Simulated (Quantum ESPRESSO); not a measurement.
## A series of single points on FeAs2

System: FeAs2 (Pnnm, 6 atoms in the cell).
Method: Kohn-Sham DFT of a periodic cell, PBEsol, GBRV 1.5 PBEsol, spin-polarised (Quantum ESPRESSO 7.5).

The 7 runs differ only in the geometry, by an even scaling of the cell at fixed fractional positions. The structure derives from an entry of the Crystallography Open Database.

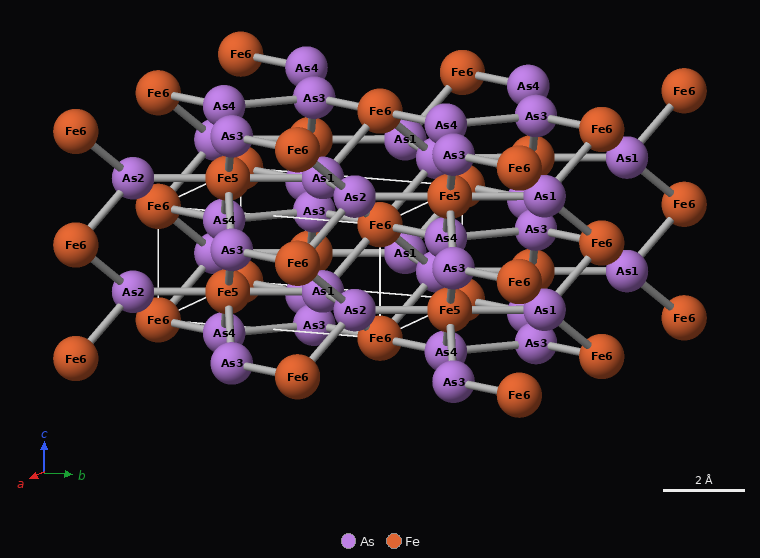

Figure 1. The structure of run 4 (ball-and-stick view of the cell of the calculation, repeated 2 × 2 × 2, seen slightly off an axis; atoms are numbered from 1 in the order of the input). An atom can appear more than once, as a periodic image.

**Input of run 4**
```
&CONTROL
  calculation = 'scf'
  prefix = 'pwscf'
  outdir = './tmp'
  pseudo_dir = './pseudo'
  tstress = .true.
  disk_io = 'nowf'
/
&SYSTEM
  ibrav = 0
  nat = 6
  ntyp = 2
  ecutwfc = 56
  ecutrho = 448
  nbnd = 39
  occupations = 'smearing'
  smearing = 'fd'
  degauss = 0.00367493
  nspin = 2
  starting_magnetization(1) = 0
  starting_magnetization(2) = 0.1875
/
&ELECTRONS
  conv_thr = 1.2d-09
  electron_maxstep = 120
  mixing_beta = 0.3
/
ATOMIC_SPECIES
As    74.9216 as_pbesol_v1.uspp.F.UPF
Fe    55.8450 fe_pbesol_v1.5.uspp.F.UPF
CELL_PARAMETERS angstrom
   5.3012000000    0.0000000000    0.0000000000
   0.0000000000    5.9858000000    0.0000000000
   0.0000000000    0.0000000000    2.8822000000
ATOMIC_POSITIONS crystal
As     0.3237000000    0.8624000000    0.5000000000
As     0.6763000000    0.1376000000    0.5000000000
As     0.8237000000    0.6376000000    0.0000000000
As     0.1763000000    0.3624000000    0.0000000000
Fe     0.5000000000    0.5000000000    0.5000000000
Fe     0.0000000000    0.0000000000    0.0000000000
K_POINTS automatic
3 3 5 0 0 0
```

Command:
```bash
OMP_NUM_THREADS=1 mpirun -n 2 pw.x -nk 2 -in pw.in > pw.out
```

Lattice vectors (Å) and fractional positions of run 4:
```
   5.301200    0.000000    0.000000
   0.000000    5.985800    0.000000
   0.000000    0.000000    2.882200
As  0.323700  0.862400  0.500000
As  0.676300  0.137600  0.500000
As  0.823700  0.637600  0.000000
As  0.176300  0.362400  0.000000
Fe  0.500000  0.500000  0.500000
Fe  0.000000  0.000000  0.000000
```

Run 5 differs from it as follows:
```diff
-   5.3012000000    0.0000000000    0.0000000000
-   0.0000000000    5.9858000000    0.0000000000
-   0.0000000000    0.0000000000    2.8822000000
+   5.3363083079    0.0000000000    0.0000000000
+   0.0000000000    6.0254422149    0.0000000000
+   0.0000000000    0.0000000000    2.9012879735
```

**Results, with one run withheld**

```csv
run,volume per atom (Å³),"free energy per atom, from the lowest run given (meV)",pressure (GPa),gap on the mesh (eV)
1,14.328,6.13,5.07,0.44
2,14.633,0.00,1.33,0.43
3,14.938,0.58,−2.00,0.41
4,15.243,7.16,−4.96,0.39
5,15.548,?,?,?
6,15.853,35.69,−9.94,0.36
7,16.158,56.52,−12.01,0.35
```

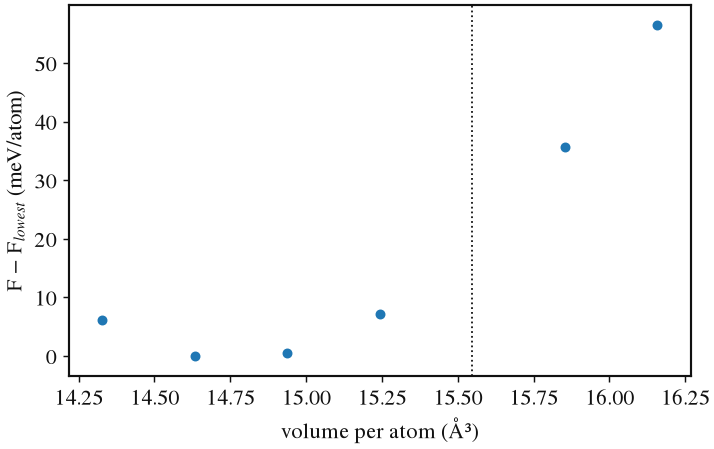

Figure 2. Free energy per atom of the runs given; the dotted line marks run 5.

Fit the runs given and predict run 5.

A cubic polynomial in V^(−2/3) (the Birch–Murnaghan form), fitted to the 6 runs given, misses them by at most 0.01 meV per atom. With x = V^(−2/3) − 0.16319 Å⁻², it reads F = 5.0552 − 3672.8 x + 5.9954e+05 x² + 1.2649e+06 x³ (meV per atom). At run 5 it gives 19.06 meV per atom, and the run itself gives 19.06. The slope of the fit gives a pressure −dF/dV of −7.54 GPa there, and the run prints −7.59 GPa. The two needn't agree exactly: the fit is approximate, and the printed stress is taken on a finite basis. The fit has its minimum at 14.756 Å³ per atom, where V d²F/dV² gives 163 GPa. Cell shape and fractional positions are held, so this is the stiffness under even scaling; the relaxed bulk modulus wasn't computed. The gap on the mesh goes, without turning, from 0.44 eV in run 1 to 0.35 eV in run 7; run 5 has 0.38 eV. These are gaps of this functional on this mesh, which can miss the band edges; they aren't the measured gap.

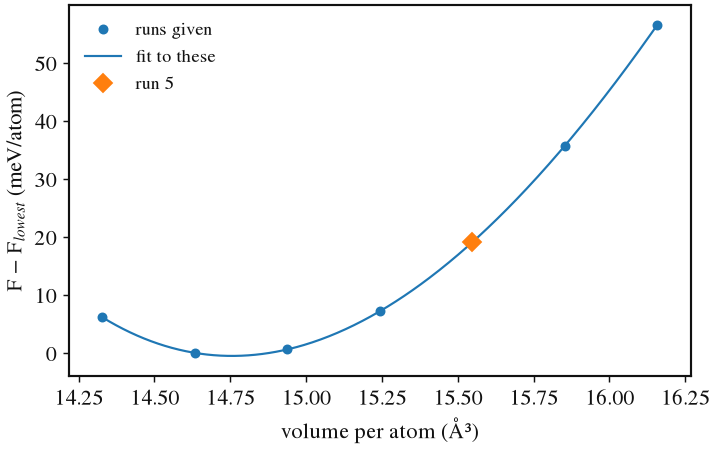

Figure 3. The fit and the withheld run.

**Some lines of the output (run 5)**
```
[...]
     total energy              =    -660.45705213 Ry
     total energy              =    -660.45700478 Ry
     total energy              =    -660.45681185 Ry
     total energy              =    -660.45757843 Ry
     total energy              =    -660.45759959 Ry
     total energy              =    -660.45760357 Ry
     total energy              =    -660.45760385 Ry
     total energy              =    -660.45760396 Ry
     total energy              =    -660.45760398 Ry
     the Fermi energy is    11.2690 ev
!    total energy              =    -660.45760398 Ry
     The total energy is F=E-TS. E is the sum of the following terms:
     Computing stress (Cartesian axis) and pressure
          total   stress  (Ry/bohr**3)                   (kbar)     P=      -75.93
```

Time and hardware: 7 timed runs behind this (PBEsol single point; inputs of 6 atoms) took 68 s to 1.9 min of wall time each (median 1.7 min), on 2 MPI ranks of AMD EPYC 7R43 (Zen 3). The hosts were shared with other jobs, which can slow a run.
